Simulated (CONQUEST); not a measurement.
TiRe: band-structure run

TiRe (2 atoms in the cell), computed with Kohn-Sham DFT of a periodic cell, PBEsol, PseudoDojo NC PBE, no spin polarisation (CONQUEST 1.3).

The structure derives from an entry of the Crystallography Open Database. It belongs to a series of runs on one base structure; here: atoms moved at random by about 0.1 A.

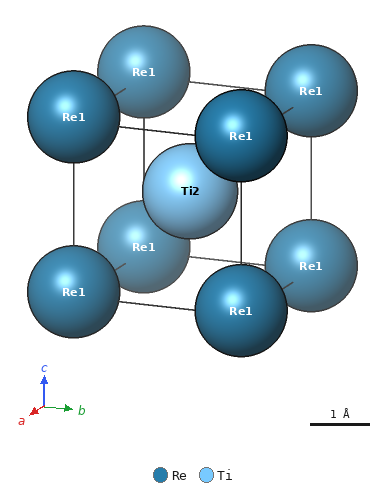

Fig. 1: The input geometry (spheres-only view of the cell of the calculation, seen slightly off an axis; atoms are numbered from 1 in the order of the input).

**The input**
```
IO.Title TiRe
IO.Coordinates coords.dat
IO.FractionalAtomicCoords T
IO.Iprint 2
IO.Iprint_init 1
General.NumberOfSpecies 2
General.PseudopotentialType hamann
General.DistanceUnits A
General.FunctionalType -116133
General.DifferentFunctional T
AtomMove.TypeOfRun static
AtomMove.FullStress T
Grid.GridCutoff 150
DM.SolutionMethod diagon
Diag.MPMesh F
Diag.kT 0.00099223
minE.SCTolerance 1e-6
SC.MaxIters 100
minE.SelfConsistent F
General.LoadRho T
Diag.KspaceLines T
Diag.NumKptLines 6
Diag.NumKpts 10
IO.writeDOS T
%block ChemicalSpeciesLabel
1 186.210 Re
2 47.880 Ti
%endblock
%block Diag.KpointLines
0.000000 0.000000 0.000000
0.000000 0.500000 0.000000
0.000000 0.500000 0.000000
0.500000 0.500000 0.000000
0.500000 0.500000 0.000000
0.000000 0.000000 0.000000
0.000000 0.000000 0.000000
0.500000 0.500000 0.500000
0.500000 0.500000 0.500000
0.000000 0.500000 0.000000
0.500000 0.500000 0.000000
0.500000 0.500000 0.500000
%endblock
```

Run on 1 thread of Intel Xeon (Sapphire Rapids), 16 GiB of memory available, shared host.

Command:
```bash
Conquest (self-consistent run, then this one in the same folder)
```

**What the program printed**
```
Simulation cell dimensions:     3.1180 A  x     3.1180 A  x     3.1180 A

      Atomic coordinates (A )
         Atom         X         Y         Z  Species
            1    0.0642    0.0219    0.1798        1
            2    3.1303    2.9330    3.1538        2
    Using
        This calculation includes non-local pseudopotentials,
         with a maximum core radius of      8.22691935

    Job title: TiRe
    Job to be run: static calculation

    Ground state search:
      Support functions represented with PAO basis
      1:1 PAO to SF mapping
      Non-spin-polarised electrons
      Solving for the K matrix using diagonalisation
      Using Fermi-Dirac smearing

    Integration grid size:     36 x   36 x   36

    Integration grid spacing:  0.087 A  x 0.087 A  x 0.087 A

    Number of species:  2
    --------------------------------------------------------
    |   #  mass (au)  Charge (e)  SF Rad (A )  NSF  Label  |
    --------------------------------------------------------
    |   1    186.210      15.000        4.157   16  Re     |
    |   2     47.880      12.000        4.504   16  Ti     |
    --------------------------------------------------------

    LibXC version:  6. 2. 2
    Using the GGA functional Perdew, Burke & Ernzerhof SOL
    Using the GGA functional Perdew, Burke & Ernzerhof SOL

           radial cut-off to be used is taken to be max PAO cut-off radius for this species:    7.584516

           greatest ang. mom. for making density from PAOs:  2

           radial cut-off to be used is taken to be max PAO cut-off radius for this species:    8.226919

           greatest ang. mom. for making density from PAOs:  2
    Minimum blocs/proc is      729. Maximum blocs/proc is      729
    set_atom_dens: In set_atomic_density, electrons :      27.000000000000
 matrix_size & matrix_size_padH =           32          32

    Screened ion int: energy:    -108.245357198610 Ha

          Harris-Foulkes Energy            :      -145.932186386864913 Ha
          GroundState Energy (E-(1/2)TS)   :      -145.932234601130460 Ha
          Free Energy (E-TS)               :      -145.932282815396007 Ha
          DFT Total Energy                 :      -145.543203418640303 Ha
          Total number of electrons        :        27.000024981129531
      | Number of electrons      =        27.000025
      |* band energy as 2Tr[K.H] =       -35.269110482457677 Ha
      |  screened ion-ion energy =      -108.245357198610122 Ha
      |  Ha correction           =         1.008215243304559 Ha
      |  XC correction           =        -3.425933949101686 Ha
      | GS Energy as E-(1/2)TS   =      -145.932234601130460 Ha
      | Free Energy as E-TS      =      -145.932282815396007 Ha
      |* Harris-Foulkes energy   =      -145.932186386864913 Ha
      |* DFT total energy        =      -145.543203418640303 Ha
      |  estimated accuracy      =        -0.388982968224610 Ha
    get_E_and_F: Change in energy during last step of electronic optimisation:  0.00000E+00

    BIBLIOGRAPHY: Please consider citing the following references in the conquest.bib file

    CONQUEST:         Bowler2002pt, Miyazaki2004, Nakata2020
    Basis:            Bowler2019
    DM:               Bowler:2006xr
    Pseudopotentials: Hamann2013, Bowler2019
    XC references from LibXC:

    Warnings written to file Conquest_warnings; please check
```

**File coords.dat**
```
    3.1180000000     0.0000000000     0.0000000000
    0.0000000000     3.1180000000     0.0000000000
    0.0000000000     0.0000000000     3.1180000000
2
  0.0109030000   0.0037150000   0.0305160000 1 T T T
  0.5312610000   0.4977830000   0.5352460000 2 T T T
```

**Results in brief**

```tsv
quantity	value
outcome	converged
space group (tolerance 0.01 Å)	Cm (8)
electrons treated	27
Fermi energy of the self-consistent step	−8.267 eV
gap on the band path	0.00 eV
wall time	7.3 s
peak memory	0.37 GiB
```

**Remarks**

Further notes kept with the run: read_and_write: Functional in input file differs to pseudopotential but proceeding: -116133 101. Points of doubt noted for this run: output prints bohr positions as angstrom; potential of other functional; small atomic basis. Spin–orbit coupling is left out, which matters for Re.
